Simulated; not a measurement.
# Preparing AlBO3 (R-3c) as a host crystal, part 3 of 3

Before any defect goes in: AlBO3 (R-3c) at rest, and how it screens a charge.

Plane-wave PAW DFT, PBEsol; relaxation of the host's cell and atoms (the session's first sound run).

So far. Step 3 (Dielectric tensors of the host): The principal values of the electronic dielectric tensor are 3.06, 3.35 and 3.35. The principal values of the static dielectric tensor are 8.51, 8.63 and 8.63.

## 5. Defect free supercell relaxed from displaced atoms

This step: plane-wave PAW DFT, PBEsol; relaxation of the defect-free supercell from random displacements, a test of the host's stability.

File pristine.rattled/input.yaml:

```yaml
crystal:
  lattice:
    - [4.4753042488, 2.5838181127, 9.158265059]
    - [-4.4753042488, 2.5838181127, 9.158265059]
    - [0.0, -5.1676362255, 9.158265059]
  atoms:
    - { symbol: Al, position: [0.0, 0.0, 0.0] }
    - { symbol: Al, position: [0.25, 0.25, 0.25] }
    - { symbol: B, position: [0.125, 0.125, 0.125] }
    - { symbol: B, position: [0.375, 0.375, 0.375] }
    - { symbol: O, position: [0.125, 0.4706316312, 0.2793683688] }
    - { symbol: O, position: [0.4706316312, 0.2793683688, 0.125] }
    - { symbol: O, position: [0.2206316312, 0.375, 0.0293683688] }
    - { symbol: O, position: [0.375, 0.0293683688, 0.2206316312] }
    - { symbol: O, position: [0.0293683688, 0.2206316312, 0.375] }
    - { symbol: O, position: [0.2793683688, 0.125, 0.4706316312] }
    - { symbol: Al, position: [0.0, 0.0, 0.5] }
    - { symbol: Al, position: [0.25, 0.25, 0.75] }
    - { symbol: B, position: [0.125, 0.125, 0.625] }
    - { symbol: B, position: [0.375, 0.375, 0.875] }
    - { symbol: O, position: [0.125, 0.4706316312, 0.7793683687] }
    - { symbol: O, position: [0.4706316312, 0.2793683688, 0.625] }
    - { symbol: O, position: [0.2206316312, 0.375, 0.5293683688] }
    - { symbol: O, position: [0.375, 0.0293683688, 0.7206316312] }
    - { symbol: O, position: [0.0293683688, 0.2206316312, 0.875] }
    - { symbol: O, position: [0.2793683688, 0.125, 0.9706316312] }
    - { symbol: Al, position: [0.0, 0.5, 0.0] }
    - { symbol: Al, position: [0.25, 0.75, 0.25] }
    - { symbol: B, position: [0.125, 0.625, 0.125] }
    - { symbol: B, position: [0.375, 0.875, 0.375] }
    - { symbol: O, position: [0.125, 0.9706316312, 0.2793683688] }
    - { symbol: O, position: [0.4706316312, 0.7793683687, 0.125] }
    - { symbol: O, position: [0.2206316312, 0.875, 0.0293683688] }
    - { symbol: O, position: [0.375, 0.5293683688, 0.2206316312] }
    - { symbol: O, position: [0.0293683688, 0.7206316312, 0.375] }
    - { symbol: O, position: [0.2793683688, 0.625, 0.4706316312] }
    - { symbol: Al, position: [0.0, 0.5, 0.5] }
    - { symbol: Al, position: [0.25, 0.75, 0.75] }
    - { symbol: B, position: [0.125, 0.625, 0.625] }
    - { symbol: B, position: [0.375, 0.875, 0.875] }
    - { symbol: O, position: [0.125, 0.9706316312, 0.7793683687] }
    - { symbol: O, position: [0.4706316312, 0.7793683687, 0.625] }
    - { symbol: O, position: [0.2206316312, 0.875, 0.5293683688] }
    - { symbol: O, position: [0.375, 0.5293683688, 0.7206316312] }
    - { symbol: O, position: [0.0293683688, 0.7206316312, 0.875] }
    - { symbol: O, position: [0.2793683688, 0.625, 0.9706316312] }
    - { symbol: Al, position: [0.5, 0.0, 0.0] }
    - { symbol: Al, position: [0.75, 0.25, 0.25] }
    - { symbol: B, position: [0.625, 0.125, 0.125] }
    - { symbol: B, position: [0.875, 0.375, 0.375] }
    - { symbol: O, position: [0.625, 0.4706316312, 0.2793683688] }
    - { symbol: O, position: [0.9706316312, 0.2793683688, 0.125] }
    - { symbol: O, position: [0.7206316312, 0.375, 0.0293683688] }
    - { symbol: O, position: [0.875, 0.0293683688, 0.2206316312] }
    - { symbol: O, position: [0.5293683688, 0.2206316312, 0.375] }
    - { symbol: O, position: [0.7793683687, 0.125, 0.4706316312] }
    - { symbol: Al, position: [0.5, 0.0, 0.5] }
    - { symbol: Al, position: [0.75, 0.25, 0.75] }
    - { symbol: B, position: [0.625, 0.125, 0.625] }
    - { symbol: B, position: [0.875, 0.375, 0.875] }
    - { symbol: O, position: [0.625, 0.4706316312, 0.7793683687] }
    - { symbol: O, position: [0.9706316312, 0.2793683688, 0.625] }
    - { symbol: O, position: [0.7206316312, 0.375, 0.5293683688] }
    - { symbol: O, position: [0.875, 0.0293683688, 0.7206316312] }
    - { symbol: O, position: [0.5293683688, 0.2206316312, 0.875] }
    - { symbol: O, position: [0.7793683687, 0.125, 0.9706316312] }
    - { symbol: Al, position: [0.5, 0.5, 0.0] }
    - { symbol: Al, position: [0.75, 0.75, 0.25] }
    - { symbol: B, position: [0.625, 0.625, 0.125] }
    - { symbol: B, position: [0.875, 0.875, 0.375] }
    - { symbol: O, position: [0.625, 0.9706316312, 0.2793683688] }
    - { symbol: O, position: [0.9706316312, 0.7793683687, 0.125] }
    - { symbol: O, position: [0.7206316312, 0.875, 0.0293683688] }
    - { symbol: O, position: [0.875, 0.5293683688, 0.2206316312] }
    - { symbol: O, position: [0.5293683688, 0.7206316312, 0.375] }
    - { symbol: O, position: [0.7793683687, 0.625, 0.4706316312] }
    - { symbol: Al, position: [0.5, 0.5, 0.5] }
    - { symbol: Al, position: [0.75, 0.75, 0.75] }
    - { symbol: B, position: [0.625, 0.625, 0.625] }
    - { symbol: B, position: [0.875, 0.875, 0.875] }
    - { symbol: O, position: [0.625, 0.9706316312, 0.7793683687] }
    - { symbol: O, position: [0.9706316312, 0.7793683687, 0.625] }
    - { symbol: O, position: [0.7206316312, 0.875, 0.5293683688] }
    - { symbol: O, position: [0.875, 0.5293683688, 0.7206316312] }
    - { symbol: O, position: [0.5293683688, 0.7206316312, 0.875] }
    - { symbol: O, position: [0.7793683687, 0.625, 0.9706316312] }
basis:
  ecutwfc: 420
  xc_grid: 2
hamiltonian:
  xc: pbesol
kpoints:
  mp_grid: { grid: [1, 1, 1], shift: [0.25, 0.25, 0.25] }
scf:
  occupations: { method: fermi_dirac, width: 0.01 }
  max_iter: 80
output:
  forces: true
relax:
  f_tol: 0.01
  max_steps: 120
  random_displacement: { amplitude: 0.08, seed: 6308 }
checkpoint:
  write: "../pristine.rattled.run"
  compress: false
  write_wavefunctions: false
  write_every: 100000
```

The run is started by

```console
$ dft run input.yaml --threads 8 --pin off --max-ram 13189MiB --backend cpu --events-out ev --progress --plain --runs-dir out
```

Numbers of over 12 decimals in the logs are rounded to 6 here.

The log of the run:

```text
[...]
Crystal: 80 atoms, lattice volume = 635.403 Å³
Basis set: ecut = 420 eV, 12439 PW (Γ), exchange–correlation on 144×144×144 points (8 copies of the dense FFT grid, shifted against one another)
Bands: 272, of which v1, the nominal top of the filled ones, is band 192 counted from 1 (191 counted from 0)
Symmetry: 1 space group operations
k-points: 1
[...]
SCF iter   1: F=—  HF=-37849.636112 eV  |F-HF|=—  |Δ(HF+E_count)|=         —  Δρ=1.40e-2  dr2=8.99e-1  ethr=1.77e-3  ⟨swp⟩=6.0  Hψ=1145  notcnv=0  defer=60
[...]
SCF iter   6: F=-37849.366397 eV  HF=-37849.366397 eV  |F-HF|=2.23e-7  |Δ(HF+E_count)|=   2.22e-6  Δρ=2.23e-5  dr2=2.39e-6  ethr=6.51e-10  ⟨swp⟩=3.0  Hψ=821  notcnv=0
SCF 1 converged in 6 iterations: F = -37849.366397 eV  dr2 = 2.39e-6
[...]
relax step   1: F+E_penalty+E_count = -37849.36639656 eV  Δ(F+E_penalty+E_count) = +0.000e0 eV  max|allowed force component| = 5.294e0 eV/Å  Δτ_max = 0.0000 Å  (6 SCF iters, dr2 threshold 2.50e-6 eV, accepted)
[...]
relax step   2: F+E_penalty+E_count = -37853.56414207 eV  Δ(F+E_penalty+E_count) = -4.198e0 eV  max|allowed force component| = 2.634e0 eV/Å  Δτ_max = 0.1051 Å  (6 SCF iters, dr2 threshold 1.00e-4 eV, accepted)
relax step   3: F+E_penalty+E_count = -37855.42674266 eV  Δ(F+E_penalty+E_count) = -1.863e0 eV  max|allowed force component| = 8.376e-2 eV/Å  Δτ_max = 0.0728 Å  (6 SCF iters, dr2 threshold 1.00e-4 eV, accepted)
relax step   4: F+E_penalty+E_count = -37855.43199622 eV  Δ(F+E_penalty+E_count) = -5.254e-3 eV  max|allowed force component| = 1.832e-3 eV/Å  Δτ_max = 0.0076 Å  (5 SCF iters, dr2 threshold 4.39e-7 eV, accepted)
[...]
SCF iter   3: F=-37855.431996 eV  HF=-37855.431996 eV  |F-HF|=6.65e-9  |Δ(HF+E_count)|=   8.32e-9  Δρ=1.58e-6  dr2=1.87e-8  ethr=1.98e-11  ⟨swp⟩=1.0  Hψ=648  notcnv=0
SCF 5 converged in 3 iterations: F = -37855.431996 eV  dr2 = 1.87e-8
relax step   5: F+E_penalty+E_count = -37855.43199634 eV  Δ(F+E_penalty+E_count) = -1.136e-7 eV  max|allowed force component| = 1.797e-3 eV/Å  Δτ_max = 0.0000 Å  (3 SCF iters, accepted)
SCF converged after 3 iterations
Free energy (F): -37855.431996 eV
[...]
Internal energy: -37855.431996 eV  (E = F + TS)
E sigma→0 (E₀):  -37855.431996 eV
Fermi energy:    10.112277 eV
[...]
--- Forces (eV/Å), atoms counted from 1 ---
  atom   1  Al    -0.00031473     0.00073977    -0.00007216
  atom   2  Al    -0.00087318     0.00057550    -0.00123673
  atom   3  B      0.00076667     0.00103938     0.00023532
  atom   4  B      0.00172795    -0.00079376    -0.00098168
  atom   5  O     -0.00048305     0.00028143    -0.00025429
  atom   6  O     -0.00037644     0.00067701    -0.00060927
  atom   7  O     -0.00066680    -0.00073666     0.00034503
  atom   8  O     -0.00118646    -0.00052681     0.00017310
  atom   9  O     -0.00098046    -0.00011286    -0.00020653
  atom  10  O     -0.00024834     0.00120387    -0.00014274
  atom  11  Al     0.00058038     0.00000588    -0.00025358
  atom  12  Al     0.00094809     0.00011181    -0.00065337
  atom  13  B     -0.00048705     0.00128934    -0.00052993
  atom  14  B      0.00060615    -0.00084869     0.00056820
  atom  15  O      0.00036095    -0.00122545    -0.00004451
  atom  16  O     -0.00052857    -0.00056707     0.00125310
  atom  17  O     -0.00020884     0.00080132     0.00054853
  atom  18  O     -0.00023471     0.00041969    -0.00130012
  atom  19  O     -0.00066136    -0.00051235     0.00013836
  atom  20  O      0.00023583    -0.00015827     0.00105315
  atom  21  Al     0.00073894     0.00157535     0.00024418
  atom  22  Al     0.00064889    -0.00039068    -0.00014490
  atom  23  B     -0.00032795    -0.00031181    -0.00047747
  atom  24  B      0.00119104     0.00013314     0.00020392
  atom  25  O     -0.00016110     0.00013525     0.00011962
  atom  26  O     -0.00019450     0.00034736    -0.00063892
  atom  27  O     -0.00062870     0.00011473     0.00059915
  atom  28  O     -0.00116458    -0.00085249     0.00070947
  atom  29  O     -0.00064620    -0.00093603     0.00043112
  atom  30  O     -0.00086033     0.00075673     0.00054472
  atom  31  Al     0.00010334    -0.00109660    -0.00134126
  atom  32  Al     0.00059165     0.00034440    -0.00113605
  atom  33  B      0.00053661     0.00064659    -0.00010575
  atom  34  B      0.00179723    -0.00007890     0.00014736
  atom  35  O     -0.00034149    -0.00027473    -0.00123519
  atom  36  O     -0.00071053     0.00009834     0.00008773
  atom  37  O     -0.00028137     0.00004367    -0.00028968
  atom  38  O     -0.00032556     0.00032456     0.00054067
  atom  39  O      0.00058740     0.00029754     0.00001493
  atom  40  O     -0.00005620     0.00075010     0.00026936
[...]
atom  69  O      0.00004860    -0.00044045    -0.00032249
  atom  70  O      0.00078299     0.00040368     0.00045757
  atom  71  Al    -0.00026183     0.00060726     0.00004796
  atom  72  Al    -0.00076335     0.00029947     0.00029594
  atom  73  B     -0.00072680    -0.00003832    -0.00076089
  atom  74  B      0.00018420    -0.00056473     0.00086863
  atom  75  O     -0.00003887    -0.00083061     0.00080384
  atom  76  O     -0.00001784     0.00033579     0.00080302
  atom  77  O     -0.00008738    -0.00015843     0.00031035
  atom  78  O     -0.00007147    -0.00039644    -0.00004398
  atom  79  O     -0.00019736    -0.00039075     0.00050870
  atom  80  O      0.00008418     0.00001577     0.00029348
  max |Σ_I F_I| component: 1.02e-5 eV/Å
--- Relaxed structure (5 steps of the walk, 5 accepted, 0 SCFs on fresh bases) ---
  F+E_penalty+E_count = -37855.43199634 eV   max|allowed force component| = 1.797e-3 eV/Å
  atoms:
    - { symbol: Al, position: [0.000496, -0.000169, 3.903088328841818e-5] }
    - { symbol: Al, position: [0.250515, 0.249823, 0.250037] }
    - { symbol: B, position: [0.125481, 0.124848, 0.125025] }
    - { symbol: B, position: [0.375493, 0.374864, 0.375017] }
    - { symbol: O, position: [0.125509, 0.470401, 0.279460] }
    - { symbol: O, position: [0.471076, 0.279260, 0.125038] }
    - { symbol: O, position: [0.221075, 0.374828, 0.029453] }
    - { symbol: O, position: [0.375511, 0.029259, 0.220597] }
    - { symbol: O, position: [0.029938, 0.220403, 0.375025] }
    - { symbol: O, position: [0.279933, 0.124818, 0.470619] }
    - { symbol: Al, position: [0.000487, -0.000153, 0.500026] }
    - { symbol: Al, position: [0.250482, 0.249860, 0.750026] }
    - { symbol: B, position: [0.125506, 0.124828, 0.625047] }
    - { symbol: B, position: [0.375495, 0.374834, 0.875022] }
    - { symbol: O, position: [0.125490, 0.470426, 0.779450] }
    - { symbol: O, position: [0.471064, 0.279269, 0.625009] }
    - { symbol: O, position: [0.221068, 0.374846, 0.529446] }
    - { symbol: O, position: [0.375501, 0.029281, 0.720598] }
    - { symbol: O, position: [0.029927, 0.220417, 0.875013] }
    - { symbol: O, position: [0.279911, 0.124840, 0.970597] }
    - { symbol: Al, position: [0.000482, 0.499840, 4.033048651239102e-5] }
    - { symbol: Al, position: [0.250492, 0.749857, 0.250018] }
    - { symbol: B, position: [0.125497, 0.624832, 0.125034] }
    - { symbol: B, position: [0.375492, 0.874839, 0.375031] }
    - { symbol: O, position: [0.125489, 0.970421, 0.279453] }
    - { symbol: O, position: [0.471061, 0.779280, 0.125031] }
    - { symbol: O, position: [0.221069, 0.874835, 0.029451] }
    - { symbol: O, position: [0.375504, 0.529280, 0.220582] }
    - { symbol: O, position: [0.029930, 0.720427, 0.375003] }
    - { symbol: O, position: [0.279921, 0.624832, 0.470599] }
    - { symbol: Al, position: [0.000508, 0.499853, 0.500012] }
    - { symbol: Al, position: [0.250499, 0.749837, 0.750036] }
    - { symbol: B, position: [0.125489, 0.624849, 0.625024] }
    - { symbol: B, position: [0.375490, 0.874854, 0.875019] }
    - { symbol: O, position: [0.125510, 0.970402, 0.779471] }
    - { symbol: O, position: [0.471078, 0.779255, 0.625034] }
    - { symbol: O, position: [0.221068, 0.874837, 0.529459] }
    - { symbol: O, position: [0.375499, 0.529259, 0.720596] }
    - { symbol: O, position: [0.029922, 0.720410, 0.875028] }
    - { symbol: O, position: [0.279922, 0.624824, 0.970607] }
    - { symbol: Al, position: [0.500496, -0.000155, 1.9084867148300155e-5] }
    - { symbol: Al, position: [0.750480, 0.249866, 0.250009] }
    - { symbol: B, position: [0.625506, 0.124838, 0.125028] }
    - { symbol: B, position: [0.875508, 0.374831, 0.375025] }
    - { symbol: O, position: [0.625497, 0.470421, 0.279440] }
    - { symbol: O, position: [0.971059, 0.279279, 0.125013] }
    - { symbol: O, position: [0.721074, 0.374853, 0.029435] }
    - { symbol: O, position: [0.875497, 0.029281, 0.220587] }
    - { symbol: O, position: [0.529921, 0.220433, 0.375008] }
    - { symbol: O, position: [0.779916, 0.124848, 0.470588] }
    - { symbol: Al, position: [0.500493, -0.000149, 0.500025] }
    - { symbol: Al, position: [0.750510, 0.249829, 0.750024] }
    - { symbol: B, position: [0.625487, 0.124839, 0.625014] }
    - { symbol: B, position: [0.875500, 0.374847, 0.875011] }
    - { symbol: O, position: [0.625509, 0.470397, 0.779461] }
    - { symbol: O, position: [0.971088, 0.279260, 0.625025] }
    - { symbol: O, position: [0.721076, 0.374831, 0.529447] }
    - { symbol: O, position: [0.875498, 0.029259, 0.720596] }
    - { symbol: O, position: [0.529924, 0.220403, 0.875027] }
    - { symbol: O, position: [0.779930, 0.124833, 0.970598] }
    - { symbol: Al, position: [0.500493, 0.499839, 3.2296705483658705e-5] }
    - { symbol: Al, position: [0.750486, 0.749842, 0.250036] }
    - { symbol: B, position: [0.625487, 0.624856, 0.125024] }
    - { symbol: B, position: [0.875497, 0.874854, 0.375018] }
    - { symbol: O, position: [0.625506, 0.970414, 0.279455] }
    - { symbol: O, position: [0.971067, 0.779259, 0.125036] }
    - { symbol: O, position: [0.721069, 0.874828, 0.029455] }
    - { symbol: O, position: [0.875502, 0.529263, 0.220602] }
    - { symbol: O, position: [0.529923, 0.720411, 0.375030] }
    - { symbol: O, position: [0.779925, 0.624833, 0.470603] }
    - { symbol: Al, position: [0.500497, 0.499833, 0.500029] }
    - { symbol: Al, position: [0.750494, 0.749837, 0.750023] }
    - { symbol: B, position: [0.625507, 0.624828, 0.625036] }
    - { symbol: B, position: [0.875493, 0.874832, 0.875023] }
    - { symbol: O, position: [0.625493, 0.970414, 0.779441] }
    - { symbol: O, position: [0.971061, 0.779273, 0.625017] }
    - { symbol: O, position: [0.721071, 0.874845, 0.529443] }
    - { symbol: O, position: [0.875504, 0.529275, 0.720583] }
    - { symbol: O, position: [0.529918, 0.720421, 0.875015] }
    - { symbol: O, position: [0.779914, 0.624850, 0.970595] }
```

Elapsed: 32 s, on 8 threads of Arm Neoverse N1, shared host; peak memory 1.3 GiB; 3.9 min of CPU time.

The steps of the relaxation:

| step | energy less that of the first step (eV) | largest force component (eV/Å) |
| --- | --- | --- |
| 1 | 0.0000 | 5.2944 |
| 2 | -4.1977 | 2.6342 |
| 3 | -6.0603 | 0.0838 |
| 4 | -6.0656 | 0.0018 |
| 5 | -6.0656 | 0.0018 |

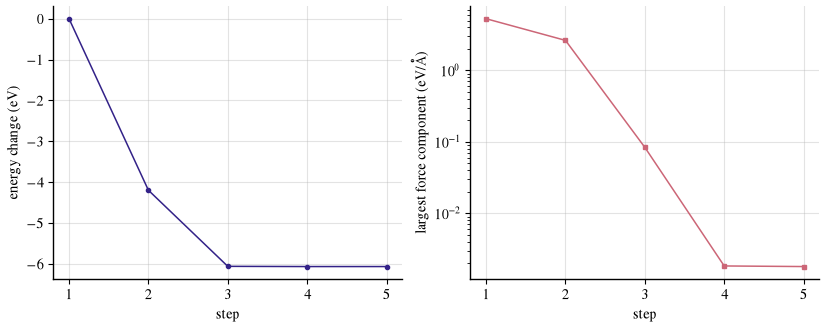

Energy and largest force along the relaxation.

The relaxation ends 76 meV an atom lower than the displaced start, with a largest force component of 0.0018 eV/Å.

## 6. Outcome

```json
{
  "primitive cell vectors, lengths": "5.258, 5.258, 5.258 Å",
  "electronic dielectric constant": "principal values (3.06, 3.35, 3.35)",
  "static dielectric constant": "principal values (8.51, 8.63, 8.63)",
  "gap on the k-mesh of the response run (PBEsol)": "5.82 eV",
  "supercell relaxed in its symmetry less the displaced and relaxed one": "0.000 eV"
}
```

In words: Step 5: The energy fell by 6.066 eV from the randomly displaced start; the atoms end within 0.005 Å of the sites as typed, once the mean shift is taken out. The displaced cell ends within 0.01 eV of the symmetric one relaxed in its symmetry, so no lower structure shows in this supercell. The k-mesh can miss the band edges, so this gap is an upper bound at this level. All at zero temperature.

[Logs are printed without paths, hosts, clocks, repeated set-up lines and the standing remarks that a program may print on its own settings, such as how far it seeks lower states.]

[Hosts, paths, dates, database ids (printed as entryN), source tags and the programs' standing remarks are cut or masked in the printed files.]

[Runs of the host that timed out are not shown.]

[For some hosts the program warned that the k-mesh of the response run may be too coarse for force constants and the static dielectric constant; such warnings are not always shown.]
